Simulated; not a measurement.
## Geometry relaxation, with input and output: Al$_{16}$CN$_{16}$O$_{2}$ (part 1 of 4)

The run: geometry relaxation of Al$_{16}$CN$_{16}$O$_{2}$ (slab, 35 atoms in the cell). Method and program: DFT PBE+D3(BJ), scalar-relativistic, plane waves, PAW, no spin polarisation.

The structure derives from an entry of the Crystallography Open Database. The input holds or restrains some coordinates. Forces given for the steps count only the free coordinates. It belongs to a series of runs on one base structure; here: 1 CO2 a cell, tilted, over a bridge N-Al site.

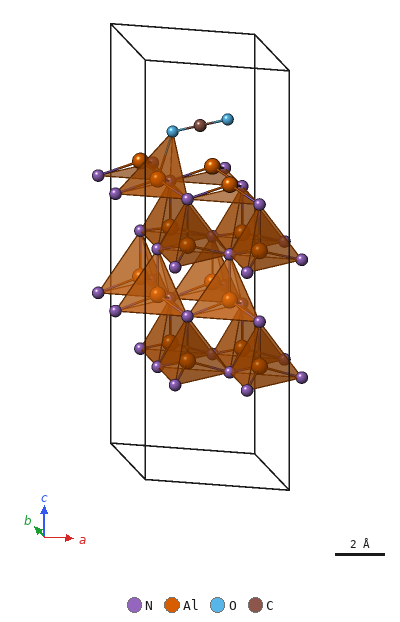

The structure as given in the input (polyhedral view of the cell of the calculation, with the vacuum cut short, seen slightly off an axis; polyhedra are completed across the faces of the cell). An atom can appear more than once, as a periodic image.

## Input
```yaml
crystal:
  lattice:
    - [6.2188310357, 0.0, 0.0]
    - [-3.1094155179, 5.3856656588, 0.0]
    - [0.0, 0.0, 26.7510460798]
  atoms:
    - { symbol: "N", position: [0.1666666667, 0.3333333333, 0.2990537258] }
    - { symbol: "N", position: [0.1666666667, 0.8333333333, 0.2990537258] }
    - { symbol: "N", position: [0.6666666667, 0.3333333333, 0.2990537258] }
    - { symbol: "N", position: [0.6666666667, 0.8333333333, 0.2990537258] }
    - { symbol: Al, position: [0.3333333333, 0.1666666667, 0.3210367628] }
    - { symbol: Al, position: [0.3333333333, 0.6666666667, 0.3210367628] }
    - { symbol: Al, position: [0.8333333333, 0.1666666667, 0.3210367628] }
    - { symbol: Al, position: [0.8333333333, 0.6666666667, 0.3210367628] }
    - { symbol: "N", position: [0.3333333333, 0.1666666667, 0.3921114804] }
    - { symbol: "N", position: [0.3333333333, 0.6666666667, 0.3921114804] }
    - { symbol: "N", position: [0.8333333333, 0.1666666667, 0.3921114804] }
    - { symbol: "N", position: [0.8333333333, 0.6666666667, 0.3921114804] }
    - { symbol: Al, position: [0.1666666667, 0.3333333333, 0.4140945174] }
    - { symbol: Al, position: [0.1666666667, 0.8333333333, 0.4140945174] }
    - { symbol: Al, position: [0.6666666667, 0.3333333333, 0.4140945174] }
    - { symbol: Al, position: [0.6666666667, 0.8333333333, 0.4140945174] }
    - { symbol: "N", position: [0.1666666667, 0.3333333333, 0.4871648656] }
    - { symbol: "N", position: [0.1666666667, 0.8333333333, 0.4871648656] }
    - { symbol: "N", position: [0.6666666667, 0.3333333333, 0.4871648656] }
    - { symbol: "N", position: [0.6666666667, 0.8333333333, 0.4871648656] }
    - { symbol: Al, position: [0.3333333333, 0.1666666667, 0.5052989346] }
    - { symbol: Al, position: [0.3333333333, 0.6666666667, 0.5052989346] }
    - { symbol: Al, position: [0.8333333333, 0.1666666667, 0.5052989346] }
    - { symbol: Al, position: [0.8333333333, 0.6666666667, 0.5052989346] }
    - { symbol: "N", position: [0.3333333333, 0.1666666667, 0.5793300977] }
    - { symbol: "N", position: [0.3333333333, 0.6666666667, 0.5793300977] }
    - { symbol: "N", position: [0.8333333333, 0.1666666667, 0.5793300977] }
    - { symbol: "N", position: [0.8333333333, 0.6666666667, 0.5793300977] }
    - { symbol: Al, position: [0.1666666667, 0.3333333333, 0.5986459504] }
    - { symbol: Al, position: [0.1666666667, 0.8333333333, 0.5986459504] }
    - { symbol: Al, position: [0.6666666667, 0.3333333333, 0.5986459504] }
    - { symbol: Al, position: [0.6666666667, 0.8333333333, 0.5986459504] }
    - { symbol: O, position: [0.25, 0.25, 0.680885725] }
    - { symbol: C, position: [0.4412837527, 0.2505936668, 0.693872133] }
    - { symbol: O, position: [0.6325715035, 0.2512050356, 0.7068585411] }
basis:
  ecutwfc: 420
kpoints:
  mp_grid: { grid: [3, 3, 1] }
hamiltonian:
  xc: pbe
  dispersion: d3bj
scf:
  occupations: { method: gaussian, width: 0.05 }
output:
  forces: true
  eigenvalues: true
  write_density: true
  write_potential: true
  elf: true
  volumetric_format: npy
relax:
  adjacent_minimum: "off"
  f_tol: 0.04
  max_steps: 100
  constraints: [{ sites: [0, 1, 2, 3, 4, 5, 6, 7, 8, 9, 10, 11, 12, 13, 14, 15] }]
efield:
  axis: 3
  dipole_correction: true
  ramp_width: 0.04
```

Machine: 4 threads of Arm Neoverse V1, 24 GiB of memory available, shared host.

Run as:
```bash
dft run input.yaml --threads 4 --pin off --max-ram 10240MiB --backend cpu --events-out ev --progress --plain --runs-dir out
```

## Output
```
Engine: dft, aarch64-unknown-linux-gnu
Pseudopotentials: kind: paw
Pseudopotential: N, paw, valence charge 5, recommended cutoff 420 eV (normal), N.paw
Pseudopotential: Al, paw, valence charge 3, recommended cutoff 420 eV (normal), Al.paw
Pseudopotential: O, paw, valence charge 6, recommended cutoff 420 eV (normal), O.paw
Pseudopotential: C, paw, valence charge 4, recommended cutoff 420 eV (normal), C.paw
Functional definition: PBE
  parameter kappa = 0.804
  parameter beta = 0.06672455060314922
  exchange = pbe_x(kappa = kappa, mu = beta*pi^2/3)
  correlation = pbe_c(beta = beta)
Crystal: 35 atoms, lattice volume = 895.961 Å³
Basis set: ecut = 420 eV, 17627 PW (Γ), exchange–correlation on 90×90×360 points (8 copies of the dense FFT grid, shifted against one another)
Bands: 107, of which v1, the nominal top of the filled ones, is band 72 counted from 1 (71 counted from 0)
Symmetry: 1 space group operations
Space group: P1 (ITA 1), of the structure as read, at distance tolerance 9.6e-5 Å
k-points: 5 of 9 (time reversal used)
Non-local potential: N, projectors of the file, l = 0: 2, l = 1: 2, l = 2: 1
Non-local potential: Al, projectors of the file, l = 0: 2, l = 1: 2, l = 2: 1
Non-local potential: O, projectors of the file, l = 0: 2, l = 1: 2, l = 2: 1
Non-local potential: C, projectors of the file, l = 0: 2, l = 1: 2, l = 2: 1
PAW form: soft (Blöchl's): semilocal exchange-correlation on the pseudo side does not see the compensation charge
PAW one-centre angular grid: N, 110 points (default); XC on 64 Gauss nodes
PAW one-centre angular grid: Al, 110 points (default); XC on 64 Gauss nodes
PAW one-centre angular grid: O, 110 points (default); XC on 64 Gauss nodes
PAW one-centre angular grid: C, 110 points (default); XC on 64 Gauss nodes
Initial density: superposition of atomic densities (neutral atoms: chi_scale 0, normalization atom), corrected by the library's trained network
Initial wavefunctions: pseudopotential atomic-orbital guess
Functional: x = pbe(κ = 0.804, μ = 0.2195149727645171), c = pbe(β = 0.06672455060314922)
SCF iter   1: F=—  HF=-16165.292281 eV  |F-HF|=—  |Δ(HF+E_count)|=         —  Δρ=1.74e-2  dr2=5.25e1  ethr=1.77e-3  p=0.481 e·Å  D=9.71e-2 V/Å  ΔV_dip=-2.60 eV  dr2_dipole=3.20e1  V_vac-E_F(+/−)=4.67/7.27 eV  ⟨swp⟩=8.0  Hψ=2936  notcnv=0  defer=89
efield: sawtooth ramp at fractional position 0.9830 (placed from the atoms, in the widest stretch of the axis that holds none; the zero of the levels goes with the place), width 0.0400; the density the first Hamiltonian is built on has a dipole p = 0.481 e·Å; the dipole correction subtracts the counter field D = 9.71e-2 V/Å, which shifts the + side's vacuum level by -2.60 eV against the − side's; the planar-averaged density in the ramp window peaks in size at 5.5e-6 e/Å³
preconditioner: auto → LDOS  [insulator: Δε(μ)=0.296 eV  Ē_g=11.730 eV  σ=0.050 eV  W_gap=0.51  n_scr=94 (ndim 8)  ℏωp=14.7 eV  f_vac=0.523  D(μ)=5.38/eV (n_scr^D=8)  ε∞_Penn≈2.6  β→1.0]
SCF iter   2: F=—  HF=-16181.933430 eV  |F-HF|=—  |Δ(HF+E_count)|=    1.66e1  Δρ=8.80e-2  dr2=1.21e3  ethr=1.77e-3  p=1.320 e·Å  D=2.67e-1 V/Å  ΔV_dip=-7.13 eV  dr2_dipole=7.69e2  V_vac-E_F(+/−)=0.98/8.11 eV  ⟨swp⟩=4.0  Hψ=1094  notcnv=0  defer=139  recentre
SCF iter   3: F=—  HF=-16164.580076 eV  |F-HF|=—  |Δ(HF+E_count)|=    1.74e1  Δρ=1.19e-2  dr2=2.34e1  ethr=1.77e-3  p=0.566 e·Å  D=1.14e-1 V/Å  ΔV_dip=-3.06 eV  dr2_dipole=1.46e1  V_vac-E_F(+/−)=4.38/7.44 eV  ⟨swp⟩=3.8  Hψ=1060  notcnv=0  defer=130
SCF iter   4: F=—  HF=-16164.193449 eV  |F-HF|=—  |Δ(HF+E_count)|=   3.87e-1  Δρ=6.22e-3  dr2=2.24e0  ethr=1.77e-3  p=0.671 e·Å  D=1.36e-1 V/Å  ΔV_dip=-3.62 eV  dr2_dipole=1.23e0  V_vac-E_F(+/−)=3.93/7.56 eV  ⟨swp⟩=1.2  Hψ=627  notcnv=0  defer=135
SCF iter   5: F=—  HF=-16164.082475 eV  |F-HF|=—  |Δ(HF+E_count)|=   1.11e-1  Δρ=4.89e-3  dr2=1.64e0  ethr=1.55e-3  p=0.683 e·Å  D=1.38e-1 V/Å  ΔV_dip=-3.69 eV  dr2_dipole=1.01e0  V_vac-E_F(+/−)=3.85/7.54 eV  ⟨swp⟩=2.0  Hψ=413  notcnv=0  defer=136
SCF iter   6: F=—  HF=-16163.994293 eV  |F-HF|=—  |Δ(HF+E_count)|=   8.82e-2  Δρ=3.87e-3  dr2=1.12e0  ethr=1.14e-3  p=0.743 e·Å  D=1.50e-1 V/Å  ΔV_dip=-4.02 eV  dr2_dipole=4.14e-1  V_vac-E_F(+/−)=3.56/7.57 eV  ⟨swp⟩=2.4  Hψ=558  notcnv=0  defer=138
SCF iter   7: F=—  HF=-16163.976162 eV  |F-HF|=—  |Δ(HF+E_count)|=   1.81e-2  Δρ=4.61e-3  dr2=1.82e0  ethr=7.75e-4  p=0.741 e·Å  D=1.50e-1 V/Å  ΔV_dip=-4.00 eV  dr2_dipole=1.11e0  V_vac-E_F(+/−)=3.52/7.52 eV  ⟨swp⟩=2.2  Hψ=735  notcnv=0  defer=140
SCF iter   8: F=—  HF=-16163.966884 eV  |F-HF|=—  |Δ(HF+E_count)|=   9.28e-3  Δρ=1.86e-3  dr2=5.16e-1  ethr=7.75e-4  p=0.796 e·Å  D=1.61e-1 V/Å  ΔV_dip=-4.30 eV  dr2_dipole=2.54e-1  V_vac-E_F(+/−)=3.30/7.60 eV  ⟨swp⟩=2.0  Hψ=523  notcnv=0  defer=140
SCF iter   9: F=—  HF=-16163.980738 eV  |F-HF|=—  |Δ(HF+E_count)|=   1.39e-2  Δρ=2.66e-3  dr2=2.91e-1  ethr=3.58e-4  p=0.809 e·Å  D=1.63e-1 V/Å  ΔV_dip=-4.37 eV  dr2_dipole=9.57e-2  V_vac-E_F(+/−)=3.24/7.61 eV  ⟨swp⟩=2.0  Hψ=641  notcnv=0  defer=140
SCF iter  10: F=—  HF=-16163.951696 eV  |F-HF|=—  |Δ(HF+E_count)|=   2.90e-2  Δρ=1.21e-3  dr2=6.11e-2  ethr=2.02e-4  p=0.787 e·Å  D=1.59e-1 V/Å  ΔV_dip=-4.25 eV  dr2_dipole=1.06e-2  V_vac-E_F(+/−)=3.37/7.62 eV  ⟨swp⟩=2.0  Hψ=514  notcnv=0  defer=140
SCF iter  11: F=—  HF=-16163.949745 eV  |F-HF|=—  |Δ(HF+E_count)|=   1.95e-3  Δρ=1.95e-3  dr2=2.71e-1  ethr=4.25e-5  p=0.777 e·Å  D=1.57e-1 V/Å  ΔV_dip=-4.20 eV  dr2_dipole=1.52e-1  V_vac-E_F(+/−)=3.44/7.64 eV  ⟨swp⟩=2.0  Hψ=886  notcnv=0  defer=140  recentre
SCF iter  12: F=—  HF=-16163.946530 eV  |F-HF|=—  |Δ(HF+E_count)|=   3.21e-3  Δρ=5.09e-4  dr2=3.01e-2  ethr=4.25e-5  p=0.788 e·Å  D=1.59e-1 V/Å  ΔV_dip=-4.26 eV  dr2_dipole=1.42e-2  V_vac-E_F(+/−)=3.42/7.67 eV  ⟨swp⟩=1.0  Hψ=440  notcnv=0  defer=140
SCF iter  13: F=—  HF=-16163.946560 eV  |F-HF|=—  |Δ(HF+E_count)|=   2.96e-5  Δρ=4.35e-4  dr2=2.48e-3  ethr=2.09e-5  p=0.785 e·Å  D=1.59e-1 V/Å  ΔV_dip=-4.24 eV  dr2_dipole=8.98e-5  V_vac-E_F(+/−)=3.44/7.68 eV  ⟨swp⟩=1.8  Hψ=517  notcnv=0  defer=140
SCF iter  14: F=—  HF=-16163.946719 eV  |F-HF|=—  |Δ(HF+E_count)|=   1.60e-4  Δρ=2.69e-4  dr2=1.18e-3  ethr=1.72e-6  p=0.784 e·Å  D=1.58e-1 V/Å  ΔV_dip=-4.24 eV  dr2_dipole=2.64e-4  V_vac-E_F(+/−)=3.44/7.68 eV  ⟨swp⟩=2.0  Hψ=669  notcnv=0  defer=140
SCF iter  15: F=—  HF=-16163.946836 eV  |F-HF|=—  |Δ(HF+E_count)|=   1.17e-4  Δρ=1.53e-4  dr2=8.78e-4  ethr=8.21e-7  p=0.784 e·Å  D=1.58e-1 V/Å  ΔV_dip=-4.24 eV  dr2_dipole=3.06e-4  V_vac-E_F(+/−)=3.44/7.68 eV  ⟨swp⟩=2.0  Hψ=669  notcnv=0  defer=140
SCF iter  16: F=—  HF=-16163.946916 eV  |F-HF|=—  |Δ(HF+E_count)|=   7.95e-5  Δρ=1.03e-4  dr2=3.33e-4  ethr=6.10e-7  p=0.784 e·Å  D=1.58e-1 V/Å  ΔV_dip=-4.24 eV  dr2_dipole=1.03e-4  V_vac-E_F(+/−)=3.44/7.68 eV  ⟨swp⟩=1.4  Hψ=397  notcnv=0  defer=140
SCF iter  17: F=—  HF=-16163.946957 eV  |F-HF|=—  |Δ(HF+E_count)|=   4.16e-5  Δρ=5.62e-5  dr2=1.30e-4  ethr=2.31e-7  p=0.783 e·Å  D=1.58e-1 V/Å  ΔV_dip=-4.23 eV  dr2_dipole=4.59e-5  V_vac-E_F(+/−)=3.44/7.67 eV  ⟨swp⟩=2.0  Hψ=516  notcnv=0  defer=140
SCF iter  18: F=-16163.946989 eV  HF=-16163.946987 eV  |F-HF|=2.66e-6  |Δ(HF+E_count)|=   2.94e-5  Δρ=3.62e-5  dr2=1.74e-5  ethr=2.78e-8  p=0.783 e·Å  D=1.58e-1 V/Å  ΔV_dip=-4.23 eV  dr2_dipole=2.19e-6  V_vac-E_F(+/−)=3.44/7.67 eV  ⟨swp⟩=36.4  Hψ=8076  notcnv=0
SCF 1 converged in 18 iterations: F = -16163.946989 eV  dr2 = 1.74e-5
  greatest PAW one-centre occupation: 0.887 electrons in one spin orbital (limit 2), on the O atom at site 34 (counted from 0), in its partial waves of l = 0
relax step   1: F+E_penalty+E_count = -16163.94698927 eV  Δ(F+E_penalty+E_count) = +0.000e0 eV  max|allowed force component| = 4.795e0 eV/Å  Δτ_max = 0.0000 Å  (18 SCF iters, dr2 threshold 4.00e-5 eV, accepted)
Initial density: handed on by an earlier stage of this run
Initial wavefunctions: those handed on with the density
iter 1 solved again at ethr=8.20e-4 eV; its pass at ethr=3.10e-3 eV (dr2=1.18e0 eV) is discarded
SCF iter   1: F=—  HF=-16164.431770 eV  |F-HF|=—  |Δ(HF+E_count)|=         —  Δρ=7.60e-3  dr2=1.18e0  ethr=8.20e-4  p=0.783 e·Å  D=1.58e-1 V/Å  ΔV_dip=-4.23 eV  dr2_dipole=5.87e-1  V_vac-E_F(+/−)=3.45/7.68 eV  ⟨swp⟩=1.2  Hψ=2212  notcnv=0  defer=131
efield: sawtooth ramp at fractional position 0.9830 (handed on by an earlier solve), width 0.0400; the density the first Hamiltonian is built on has a dipole p = 0.783 e·Å; the dipole correction subtracts the counter field D = 1.58e-1 V/Å, which shifts the + side's vacuum level by -4.23 eV against the − side's; the planar-averaged density in the ramp window peaks in size at 9.0e-7 e/Å³
preconditioner: auto → LDOS  [metal: Δε(μ)=0.042 eV  Ē_g=11.468 eV  σ=0.050 eV  W_gap=0.40  n_scr=94 (ndim 8)  ℏωp=14.7 eV  f_vac=0.518  D(μ)=35.20/eV (n_scr^D=304)  β→1.0]
SCF iter   2: F=—  HF=-16164.392636 eV  |F-HF|=—  |Δ(HF+E_count)|=   3.91e-2  Δρ=5.66e-3  dr2=1.90e0  ethr=8.20e-4  p=0.753 e·Å  D=1.52e-1 V/Å  ΔV_dip=-4.07 eV  dr2_dipole=1.09e0  V_vac-E_F(+/−)=3.60/7.66 eV  ⟨swp⟩=3.0  Hψ=802  notcnv=0  defer=131
SCF iter   3: F=—  HF=-16164.351852 eV  |F-HF|=—  |Δ(HF+E_count)|=   4.08e-2  Δρ=1.17e-3  dr2=1.24e-1  ethr=8.20e-4  p=0.776 e·Å  D=1.57e-1 V/Å  ΔV_dip=-4.19 eV  dr2_dipole=6.90e-2  V_vac-E_F(+/−)=3.49/7.68 eV  ⟨swp⟩=2.0  Hψ=703  notcnv=0  defer=135
SCF iter   4: F=—  HF=-16164.351586 eV  |F-HF|=—  |Δ(HF+E_count)|=   2.66e-4  Δρ=4.54e-4  dr2=2.05e-2  ethr=8.65e-5  p=0.775 e·Å  D=1.57e-1 V/Å  ΔV_dip=-4.19 eV  dr2_dipole=1.13e-2  V_vac-E_F(+/−)=3.49/7.68 eV  ⟨swp⟩=1.6  Hψ=445  notcnv=0  defer=141
SCF iter   5: F=—  HF=-16164.352544 eV  |F-HF|=—  |Δ(HF+E_count)|=   9.58e-4  Δρ=1.80e-4  dr2=9.83e-4  ethr=1.42e-5  p=0.774 e·Å  D=1.56e-1 V/Å  ΔV_dip=-4.18 eV  dr2_dipole=2.98e-4  V_vac-E_F(+/−)=3.49/7.67 eV  ⟨swp⟩=2.0  Hψ=502  notcnv=0  defer=141
SCF iter   6: F=—  HF=-16164.352687 eV  |F-HF|=—  |Δ(HF+E_count)|=   1.43e-4  Δρ=1.19e-4  dr2=3.75e-4  ethr=6.82e-7  p=0.774 e·Å  D=1.56e-1 V/Å  ΔV_dip=-4.18 eV  dr2_dipole=8.08e-5  V_vac-E_F(+/−)=3.49/7.67 eV  ⟨swp⟩=2.0  Hψ=750  notcnv=0  defer=141
SCF iter   7: F=-16164.352689 eV  HF=-16164.352697 eV  |F-HF|=7.88e-6  |Δ(HF+E_count)|=   9.98e-6  Δρ=5.32e-5  dr2=6.20e-5  ethr=6.94e-8  p=0.775 e·Å  D=1.56e-1 V/Å  ΔV_dip=-4.19 eV  dr2_dipole=6.05e-6  V_vac-E_F(+/−)=3.49/7.67 eV  ⟨swp⟩=26.6  Hψ=6574  notcnv=0
SCF 2 converged in 7 iterations: F = -16164.352689 eV  dr2 = 6.20e-5
  greatest PAW one-centre occupation: 0.888 electrons in one spin orbital (limit 2), on the O atom at site 34 (counted from 0), in its partial waves of l = 0
relax step   2: F+E_penalty+E_count = -16164.35268914 eV  Δ(F+E_penalty+E_count) = -4.057e-1 eV  max|allowed force component| = 2.381e0 eV/Å  Δτ_max = 0.1943 Å  (7 SCF iters, dr2 threshold 1.00e-4 eV, accepted)
[... from here on the SCF iterations and repeated set-up lines of each step are left out, up to the last step ...]
SCF 3 converged in 11 iterations: F = -16164.560997 eV  dr2 = 6.55e-5
relax step   3: F+E_penalty+E_count = -16164.56099720 eV  Δ(F+E_penalty+E_count) = -2.083e-1 eV  max|allowed force component| = 9.752e-1 eV/Å  Δτ_max = 0.1942 Å  (11 SCF iters, dr2 threshold 1.00e-4 eV, accepted)
SCF 4 converged in 8 iterations: F = -16164.712517 eV  dr2 = 6.76e-5
relax step   4: F+E_penalty+E_count = -16164.71251725 eV  Δ(F+E_penalty+E_count) = -1.515e-1 eV  max|allowed force component| = 1.137e0 eV/Å  Δτ_max = 0.1947 Å  (8 SCF iters, dr2 threshold 1.00e-4 eV, accepted)
SCF 5 converged in 8 iterations: F = -16164.898955 eV  dr2 = 8.04e-5
relax step   5: F+E_penalty+E_count = -16164.89895457 eV  Δ(F+E_penalty+E_count) = -1.864e-1 eV  max|allowed force component| = 2.260e0 eV/Å  Δτ_max = 0.1954 Å  (8 SCF iters, dr2 threshold 1.00e-4 eV, accepted)
SCF 6 converged in 11 iterations: F = -16165.203913 eV  dr2 = 9.31e-5
relax step   6: F+E_penalty+E_count = -16165.20391309 eV  Δ(F+E_penalty+E_count) = -3.050e-1 eV  max|allowed force component| = 3.610e0 eV/Å  Δτ_max = 0.1942 Å  (11 SCF iters, dr2 threshold 1.00e-4 eV, accepted)
SCF 7 converged in 12 iterations: F = -16165.792185 eV  dr2 = 9.28e-5
relax step   7: F+E_penalty+E_count = -16165.79218517 eV  Δ(F+E_penalty+E_count) = -5.883e-1 eV  max|allowed force component| = 4.451e0 eV/Å  Δτ_max = 0.1950 Å  (12 SCF iters, dr2 threshold 1.00e-4 eV, accepted)
SCF 8 converged in 12 iterations: F = -16166.350939 eV  dr2 = 1.96e-5
relax step   8: F+E_penalty+E_count = -16166.35093947 eV  Δ(F+E_penalty+E_count) = -5.588e-1 eV  max|allowed force component| = 4.809e0 eV/Å  Δτ_max = 0.1917 Å  (12 SCF iters, dr2 threshold 1.00e-4 eV, accepted)
SCF 9 converged in 13 iterations: F = -16166.896311 eV  dr2 = 6.26e-5
relax step   9: F+E_penalty+E_count = -16166.89631101 eV  Δ(F+E_penalty+E_count) = -5.454e-1 eV  max|allowed force component| = 3.759e0 eV/Å  Δτ_max = 0.1982 Å  (13 SCF iters, dr2 threshold 1.00e-4 eV, accepted)
SCF 10 converged in 15 iterations: F = -16167.221289 eV  dr2 = 8.49e-5
relax step  10: F+E_penalty+E_count = -16167.22128907 eV  Δ(F+E_penalty+E_count) = -3.250e-1 eV  max|allowed force component| = 2.129e0 eV/Å  Δτ_max = 0.2000 Å  (15 SCF iters, dr2 threshold 1.00e-4 eV, accepted)
SCF 11 converged in 8 iterations: F = -16167.436743 eV  dr2 = 8.36e-5
relax step  11: F+E_penalty+E_count = -16167.43674301 eV  Δ(F+E_penalty+E_count) = -2.155e-1 eV  max|allowed force component| = 6.324e-1 eV/Å  Δτ_max = 0.1948 Å  (8 SCF iters, dr2 threshold 1.00e-4 eV, accepted)
SCF 12 converged in 9 iterations: F = -16167.483483 eV  dr2 = 1.80e-5
relax step  12: F+E_penalty+E_count = -16167.48348307 eV  Δ(F+E_penalty+E_count) = -4.674e-2 eV  max|allowed force component| = 3.747e-1 eV/Å  Δτ_max = 0.1473 Å  (9 SCF iters, dr2 threshold 3.53e-5 eV, accepted)
SCF 13 converged in 11 iterations: F = -16167.488194 eV  dr2 = 7.35e-6
relax step  13: F+E_penalty+E_count = -16167.48819382 eV  Δ(F+E_penalty+E_count) = -4.711e-3 eV  max|allowed force component| = 3.329e-1 eV/Å  Δτ_max = 0.1190 Å  (11 SCF iters, dr2 threshold 1.24e-5 eV, accepted)
SCF 14 converged in 6 iterations: F = -16167.499423 eV  dr2 = 8.67e-6
relax step  14: F+E_penalty+E_count = -16167.49942269 eV  Δ(F+E_penalty+E_count) = -1.123e-2 eV  max|allowed force component| = 9.460e-2 eV/Å  Δτ_max = 0.0360 Å  (6 SCF iters, dr2 threshold 3.89e-5 eV, accepted)
SCF 15 converged in 12 iterations: F = -16167.506206 eV  dr2 = 9.10e-8
relax step  15: F+E_penalty+E_count = -16167.50620553 eV  Δ(F+E_penalty+E_count) = -6.783e-3 eV  max|allowed force component| = 2.875e-1 eV/Å  Δτ_max = 0.2000 Å  (12 SCF iters, accepted)
SCF 16 converged in 7 iterations: F = -16167.505825 eV  dr2 = 3.17e-6
```

Run time: the PBE+D3(BJ) relaxation behind this (35 atoms in its input) took 9.5 min of wall time on 4 threads of Arm Neoverse V1. The machine was shared, so the time is rough. The program was a development build.
